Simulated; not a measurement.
**Zr3Sn2S7: single-point calculation**

Zr3Sn2S7 (interface cell, 12 atoms in the cell), computed with DFT, PBE, dispersion d3bj, plane waves, PAW, Ueff = 2 eV on Zr d, no spin polarisation.

The structure derives from an entry of the Crystallography Open Database.

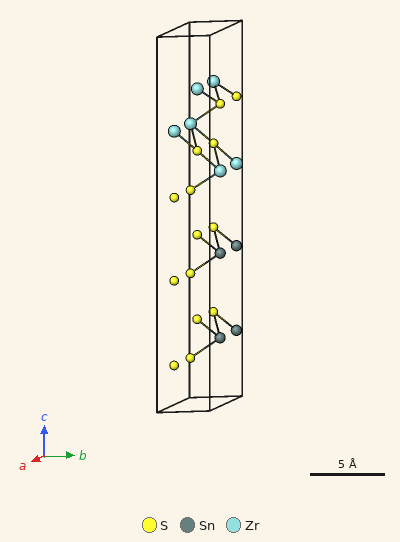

Fig. 1: The structure as given in the input (ball-and-stick view of the 2 × 1 repeat of the cell, with the vacuum cut short, seen slightly off an axis). An atom can appear more than once, as a periodic image.

Summary

- outcome: converged
- electrons treated: 106
- free energy: −30927.7884 eV
- Fermi energy: 5.234 eV
- gap on the k-point mesh: none (metallic)
- largest force (length of the vector): 0.096 eV/Å
- hardware: 4 threads of Arm Neoverse V2, 24 GiB of memory available, shared host
- wall time: 4 min (CPU time 16 min)
- peak memory: 2.5 GiB

Settings chosen away from the usual ones: scf.algorithm set to direct_min; basis.ecutwfc set to 400 eV (from 420); hamiltonian.hubbard set to {"sites": [{"species": "Zr", "l": "d", "u_eff": 2.0}], "double_counting": "amf"}. These settings are looser than, or depart from, a standard set-up, so the numbers are not reference values for this system. The program warns: the cutoff is below the recommended one; the density in the vacuum is higher than it should be, so vacuum levels may be off.

The input
```yaml
crystal:
  lattice:
    - [3.6697414822, 0.0, 0.0]
    - [-1.8348707411, 3.1780893489, 0.0]
    - [0.0, 0.0, 32.3642561963]
  atoms:
    - { symbol: S, position: [0.7516699051, 0.2483300949, 0.2074097388] }
    - { symbol: Sn, position: [0.0849765564, -0.0849765564, 0.2531904492] }
    - { symbol: S, position: [0.4182627007, 0.5817372993, 0.2988991108] }
    - { symbol: S, position: [0.7504747948, 0.2495252052, 0.386936315] }
    - { symbol: Sn, position: [0.0837433084, -0.0837433084, 0.4326164141] }
    - { symbol: S, position: [0.4169935641, 0.5830064359, 0.4783172383] }
    - { symbol: S, position: [0.7490444802, 0.2509555198, 0.5634223868] }
    - { symbol: Zr, position: [0.0823596781, 0.9176403219, 0.6069991237] }
    - { symbol: S, position: [0.415645194, 0.584354806, 0.6562467309] }
    - { symbol: Zr, position: [0.7489545769, 0.2510454231, 0.704115515] }
    - { symbol: S, position: [0.0822754639, 0.9177245361, 0.7493428979] }
    - { symbol: Zr, position: [0.4155997775, 0.5844002225, 0.7874718148] }
basis:
  ecutwfc: "400 eV"
kpoints:
  mp_grid: { grid: [12, 12, 1] }
hamiltonian:
  xc: pbe
  dispersion: d3bj
  hubbard: { sites: [{ species: Zr, l: d, u_eff: 2.0 }], double_counting: amf }
scf:
  occupations: { method: gaussian, width: 0.1 }
  algorithm: direct_min
output:
  forces: true
  eigenvalues: true
efield:
  axis: 3
  dipole_correction: true
  ramp_width: 0.04
```

Command:
```bash
dft run input.yaml --threads 4 --pin off --max-ram 10240MiB --backend cpu --events-out ev --progress --plain --runs-dir out
```

What the program printed
```
Warning: basis.ecutwfc = 400 eV is below the records' recommended 420 eV, and the density's cutoff is lower with it unless basis.ecutrho_ratio is high enough to keep the records' density cutoff: compare with a run at a higher cutoff
S: projections on atomic orbitals take those of the free atom [Ne] 3s2 3p4, of charge +0.00 (hamiltonian.pseudopotentials.projection_atoms); the dataset's partial waves leave at most 1.6e-7 of an orbital's norm unspanned inside its sphere
Sn: projections on atomic orbitals take those of the free atom [Kr] 4d10 5s2 5p2, of charge +0.00 (hamiltonian.pseudopotentials.projection_atoms); the dataset's partial waves leave at most 5.0e-6 of an orbital's norm unspanned inside its sphere
Zr: projections on atomic orbitals take those of the free atom [Ar 3d10] 4s2 4p6 4d2 5s2, of charge +0.00 (hamiltonian.pseudopotentials.projection_atoms); the dataset's partial waves leave at most 4.4e-6 of an orbital's norm unspanned inside its sphere
Engine: dft, aarch64-unknown-linux-gnu
Pseudopotentials: kind: paw
Pseudopotential: S, paw, valence charge 6, recommended cutoff 420 eV (normal), S.paw
Pseudopotential: Sn, paw, valence charge 14, recommended cutoff 420 eV (normal), Sn.paw
Pseudopotential: Zr, paw, valence charge 12, recommended cutoff 420 eV (normal), Zr.paw
Functional definition: PBE
  parameter kappa = 0.804
  parameter beta = 0.06672455060314922
  exchange = pbe_x(kappa = kappa, mu = beta*pi^2/3)
  correlation = pbe_c(beta = beta)
davidson cushion auto → off  (block headroom 12 ≥ Hubbard manifold empty extent 12; pin scf.eigensolver.cushion to override)
Crystal: 12 atoms, lattice volume = 377.457 Å³
Basis set: ecut = 400 eV, 6723 PW (Γ), exchange–correlation on 48×48×432 points (8 copies of the dense FFT grid, shifted against one another)
Bands: 65, of which v1, the nominal top of the filled ones, is band 53 counted from 1 (52 counted from 0)
Symmetry: 2 space group operations
Space group: Cm (ITA 8), of the structure as read, at distance tolerance 7.2e-5 Å
k-points: 43 of 144 (time reversal used)
Non-local potential: S, projectors of the file, l = 0: 2, l = 1: 2, l = 2: 2
Non-local potential: Sn, projectors of the file, l = 0: 2, l = 1: 2, l = 2: 2, l = 3: 2
Non-local potential: Zr, projectors of the file, l = 0: 3, l = 1: 2, l = 2: 2, l = 3: 2
PAW form: soft (Blöchl's): semilocal exchange-correlation on the pseudo side does not see the compensation charge
PAW one-centre angular grid: S, 110 points (default); XC on 64 Gauss nodes
PAW one-centre angular grid: Sn, 590 points (default); XC on 64 Gauss nodes
PAW one-centre angular grid: Zr, 590 points (default); XC on 64 Gauss nodes
Initial wavefunctions: pseudopotential atomic-orbital guess
Functional: x = pbe(κ = 0.804, μ = 0.2195149727645171), c = pbe(β = 0.06672455060314922)
iter 1 solved again at ethr=9.79e-3 eV; its pass at ethr=1.00e-1 eV (dr2=1.04e1 eV) is discarded
SCF iter   1: F=—  HF=-30929.986653 eV  |F-HF|=—  |Δ(HF+E_count)|=         —  Δρ=3.33e-2  dr2=1.04e1  ethr=9.79e-3  p=-0.000 e·Å  D=-5.66e-7 V/Å  ΔV_dip=0.00 eV  dr2_dipole=7.87e-1  V_vac-E_F(+/−)=5.99/5.99 eV  ⟨swp⟩=3.0  Hψ=13770  notcnv=0
efield: sawtooth ramp at fractional position 0.9774 (placed from the atoms, in the widest stretch of the axis that holds none; the zero of the levels goes with the place), width 0.0400; the density the first Hamiltonian is built on has a dipole p = -0.000 e·Å; the dipole correction subtracts the counter field D = -5.66e-7 V/Å, which shifts the + side's vacuum level by +0.00 eV against the − side's; the planar-averaged density in the ramp window peaks in size at 2.5e-6 e/Å³
preconditioner: auto → LDOS  [metal: Δε(μ)=0.016 eV  Ē_g=11.495 eV  σ=0.100 eV  W_gap=0.09  n_scr=88 (ndim 8)  ℏωp=17.3 eV  f_vac=0.308  D(μ)=7.08/eV (n_scr^D=18)  β→1.0]
SCF iter   2: F=—  HF=-30930.228405 eV  |F-HF|=—  |Δ(HF+E_count)|=   2.42e-1  Δρ=2.88e-2  dr2=2.54e1  ethr=9.77e-3  p=0.177 e·Å  D=8.48e-2 V/Å  ΔV_dip=-2.75 eV  dr2_dipole=2.45e0  V_vac-E_F(+/−)=2.45/5.20 eV  ⟨swp⟩=6.2  Hψ=8746  notcnv=0
iter 3 solved again at ethr=2.04e-4 eV; its pass at ethr=9.77e-3 eV (dr2=2.16e-1 eV) is discarded
SCF iter   3: F=—  HF=-30927.820762 eV  |F-HF|=—  |Δ(HF+E_count)|=    2.41e0  Δρ=3.85e-3  dr2=2.56e-1  ethr=2.04e-4  p=0.081 e·Å  D=3.88e-2 V/Å  ΔV_dip=-1.26 eV  dr2_dipole=3.21e-2  V_vac-E_F(+/−)=3.88/5.14 eV  ⟨swp⟩=6.3  Hψ=13554  notcnv=0  defer=58
SCF iter   4: F=—  HF=-30927.788310 eV  |F-HF|=—  |Δ(HF+E_count)|=   3.25e-2  Δρ=2.72e-4  dr2=2.39e-3  ethr=2.04e-4  p=0.089 e·Å  D=4.29e-2 V/Å  ΔV_dip=-1.39 eV  dr2_dipole=2.12e-6  V_vac-E_F(+/−)=4.06/5.44 eV  ⟨swp⟩=3.7  Hψ=5327  notcnv=1  defer=19
SCF iter   5: F=—  HF=-30927.788427 eV  |F-HF|=—  |Δ(HF+E_count)|=   1.18e-4  Δρ=7.52e-5  dr2=4.70e-5  ethr=2.25e-6  p=0.085 e·Å  D=4.07e-2 V/Å  ΔV_dip=-1.32 eV  dr2_dipole=1.35e-5  V_vac-E_F(+/−)=4.06/5.38 eV  ⟨swp⟩=4.1  Hψ=6285  notcnv=0
SCF iter   6: F=—  HF=-30927.788433 eV  |F-HF|=—  |Δ(HF+E_count)|=   5.30e-6  Δρ=2.69e-5  dr2=5.27e-6  ethr=4.43e-8  p=0.085 e·Å  D=4.06e-2 V/Å  ΔV_dip=-1.31 eV  dr2_dipole=1.40e-7  V_vac-E_F(+/−)=4.06/5.38 eV  ⟨swp⟩=4.1  Hψ=6975  notcnv=0
SCF iter   7: F=—  HF=-30927.788431 eV  |F-HF|=—  |Δ(HF+E_count)|=   1.24e-6  Δρ=4.34e-6  dr2=1.86e-7  ethr=4.97e-9  p=0.085 e·Å  D=4.05e-2 V/Å  ΔV_dip=-1.31 eV  dr2_dipole=1.94e-10  V_vac-E_F(+/−)=4.06/5.37 eV  ⟨swp⟩=3.4  Hψ=6012  notcnv=0
SCF iter   8: F=-30927.788431 eV  HF=-30927.788431 eV  |F-HF|=1.32e-8  |Δ(HF+E_count)|=   7.51e-9  Δρ=9.61e-7  dr2=1.27e-8  ethr=1.76e-10  p=0.085 e·Å  D=4.05e-2 V/Å  ΔV_dip=-1.31 eV  dr2_dipole=1.17e-9  V_vac-E_F(+/−)=4.06/5.37 eV  ⟨swp⟩=4.7  Hψ=7087  notcnv=0
WARN: efield: at this solve's end the planar-averaged density reaches 1.78e-5 e/Å³ inside the ramp window [0.9465, 0.0483] (bound 1e-5 e/Å³); the window's nearer edge stands 5.15 Å from this solve's nearest atom along the axis. Its work functions, free energy, forces, stress, dipole, levels and responses can be off, and this figure does not tell by how much. A short vacuum, a low `basis.ecutwfc` or `basis.ecutrho_ratio` and negative occupations (`scf.occupations.method`) can put density there. See the manual's quickstart, § The vacuum guard
SCF 1 converged in 8 iterations: F = -30927.788431 eV  dr2 = 1.27e-8
  Residual-converged pass: ⟨swp⟩=4.0  Hψ=7140  notcnv=0  max |occ|·‖R‖ = 6.5e-6 eV (tolerance 6.7e-6 eV)  dr2=1.33e-8  dr2_onsite=7.02e-10  max |Δocc| = 8.1e-9
  greatest PAW one-centre occupation: 0.996 electrons in one spin orbital (limit 2), on the Zr atom at site 11 (counted from 0), in its partial waves of l = 0
SCF converged after 8 iterations
Stability not checked: this state was not tested for a lower state beside it, because a direct minimisation reached the state, and no test of it is asked (direct_minimisation; see scf.lower_state_search)
Free energy (F): -30927.788431 eV
Harris-Foulkes:  -30927.788431 eV  (|F-HF|=1.32e-8)
Internal energy: -30927.752840 eV  (E = F + TS)
E sigma→0 (E₀):  -30927.770636 eV
Entropy (-TS):   -0.035592 eV (-2.966 meV/atom)
Fermi energy:    5.233944 eV
Dipole field:    D = 0.040569 V/Å  (p = 0.084625 e·Å, saw-weighted, corrected)
Work function:   Φ+ = 4.0612 eV   Φ− = 5.3744 eV
Levels:          The Fermi level and band energies are counted from a zero that moves with the ramp; work functions are not
Vacuum region:   at the solve's end the planar-averaged density reaches 1.78e-5 e/Å³ inside the ramp window [0.9465, 0.0483] (bound 1e-5 e/Å³)
--- Per-component energies (eV) ---
  E_band       = -1069.513289
  E_kinetic    = 2131.790841
  E_local      = -59383.044718  (includes V_loc(G=0)·N_el)
  E_nonlocal   = 377.529048
  E_hartree    = 29095.819703
  E_xc         = -1930.422513
  E_vxc        = -1379.189374  (∫ρ·V_xc dr)
  E_hubbard    = -0.060211  (on-site DFT+U / exact-exchange correction)
  E_vhub       = -0.120422  (the Hubbard potential's part of the band-sum identity)
  E_paw        = -21349.418481  (= ΣΔE_a)
  E_vpaw       = -1005.373814  (= ΣTr[D̂ρ^β])
  E_aug_tail   = 0.000093  (compensation charges beyond the density's cutoff)
  E_efield     = 0.001717  (sawtooth field / dipole correction)
  E_vefield    = -2.752547  (∫n·V_field dr)
  E_ewald      = 20134.370766
  E_disp       = -4.319085  (pairwise vdW)
  E_smearing   = -0.035592  (= −TS)
  E_closure    = 0.000000  (closes the sum)
  Σ components = -30927.788431   (vs F -30927.788431, Δ=0.00e0)
DFT+U double counting: amf (around mean field; hamiltonian.hubbard.double_counting)
--- Forces (eV/Å), atoms counted from 1 ---
  atom   1  S     -0.00058437     0.00033739    -0.00141032
  atom   2  Sn    -0.00004829     0.00002788    -0.00034630
  atom   3  S     -0.00032942     0.00019019     0.00097290
  atom   4  S     -0.00003084     0.00001781    -0.00081085
  atom   5  Sn    -0.00032971     0.00019036    -0.00102783
  atom   6  S      0.00012891    -0.00007443     0.00108339
  atom   7  S      0.00010119    -0.00005842     0.00113921
  atom   8  Zr     0.00010878    -0.00006281     0.02414814
  atom   9  S      0.00046807    -0.00027024    -0.07685278
  atom  10  Zr     0.00010418    -0.00006015     0.05298321
  atom  11  S      0.00012558    -0.00007250     0.09567045
  atom  12  Zr     0.00028607    -0.00016517    -0.09555458
  max |Σ_I F_I| component: 5.36e-6 eV/Å
--- Band table (eV; the first three rows and the last of 43) ---
  k-point 0: bands = ["-44.6984", "-44.6024", "-44.2373", "-22.9134", "-22.7633", "-22.6630", "-22.6629", "-22.6041", "-22.6041", "-22.3980", "-22.1892", "-22.1891", "-16.9507", "-16.9507", "-16.9395", "-16.9395", "-16.9103", "-16.8986", "-16.8849", "-16.8849", "-16.8738", "-16.8738", "-10.3985", "-9.6844", "-9.6135", "-9.5602", "-8.1050", "-7.8697", "-7.6972", "-2.2237", "-1.4469", "-0.8995", "-0.6316", "-0.6314", "-0.3424", "0.4954", "0.4958", "1.7083", "2.5025", "2.5030", "2.6884", "3.2707", "3.2741", "3.3421", "3.3432", "3.5984", "3.6431", "3.6439", "3.7359", "3.7369", "4.1726", "4.1726", "4.5143", "4.7425", "5.4450", "5.4454", "5.6684", "5.7230", "5.7232", "6.1126", "6.6978", "6.8552", "6.8556", "7.0623", "7.6181"]
  k-point 1: bands = ["-44.6971", "-44.6010", "-44.2362", "-22.9056", "-22.7630", "-22.6805", "-22.6671", "-22.6246", "-22.6084", "-22.3954", "-22.2067", "-22.1929", "-16.9547", "-16.9466", "-16.9434", "-16.9354", "-16.9073", "-16.8956", "-16.8878", "-16.8848", "-16.8767", "-16.8737", "-10.3349", "-9.6195", "-9.5892", "-9.4863", "-8.0614", "-7.8254", "-7.6565", "-2.1401", "-1.4387", "-0.9490", "-0.7987", "-0.6102", "-0.2241", "0.2869", "0.4700", "1.5837", "2.3945", "2.4321", "2.5205", "2.7769", "2.9298", "3.0405", "3.1247", "3.3441", "3.4455", "3.6777", "3.7063", "3.8108", "4.0493", "4.2980", "4.4068", "4.9014", "5.4393", "5.4835", "5.7712", "5.8389", "5.8598", "6.4498", "6.8131", "6.9081", "6.9119", "7.2145", "7.9019"]
  k-point 2: bands = ["-44.6935", "-44.5972", "-44.2329", "-22.8845", "-22.7687", "-22.7268", "-22.6785", "-22.6728", "-22.6200", "-22.3907", "-22.2538", "-22.2032", "-16.9668", "-16.9553", "-16.9363", "-16.9250", "-16.9007", "-16.8927", "-16.8891", "-16.8835", "-16.8815", "-16.8725", "-10.1619", "-9.5772", "-9.3799", "-9.2645", "-7.9485", "-7.6989", "-7.5334", "-1.9243", "-1.4567", "-1.1202", "-1.0525", "-0.5628", "-0.3004", "-0.0119", "0.3959", "1.1657", "1.5638", "1.8744", "2.2862", "2.3010", "2.5317", "2.6218", "2.7156", "2.7923", "3.0325", "3.6220", "3.7095", "3.7826", "3.8452", "4.2701", "4.6565", "5.1752", "5.4603", "5.5128", "6.0054", "6.1723", "6.3392", "6.6346", "6.8329", "6.9789", "7.0366", "7.5920", "7.7999"]
  k-point 42: bands = ["-44.6788", "-44.5816", "-44.2189", "-22.9541", "-22.9061", "-22.7724", "-22.7249", "-22.7216", "-22.6668", "-22.4371", "-22.3837", "-22.2448", "-17.0245", "-17.0124", "-16.9217", "-16.9185", "-16.9106", "-16.9068", "-16.8559", "-16.8532", "-16.8445", "-16.8427", "-9.6999", "-9.2947", "-7.8419", "-7.7611", "-7.4670", "-7.2678", "-7.2137", "-2.9326", "-2.8322", "-2.4112", "-1.3279", "-0.6892", "-0.6588", "-0.6106", "-0.4161", "-0.3664", "0.2011", "0.7937", "1.3816", "1.5101", "1.6233", "1.6709", "2.0308", "2.2277", "2.7650", "3.1550", "3.3626", "3.4239", "3.6324", "4.6476", "5.1722", "5.4120", "5.5830", "6.5093", "6.6490", "6.7901", "6.8610", "7.3664", "7.3781", "7.6544", "7.8887", "8.1632", "8.2217"]
Occupation matrices written to [file]
```
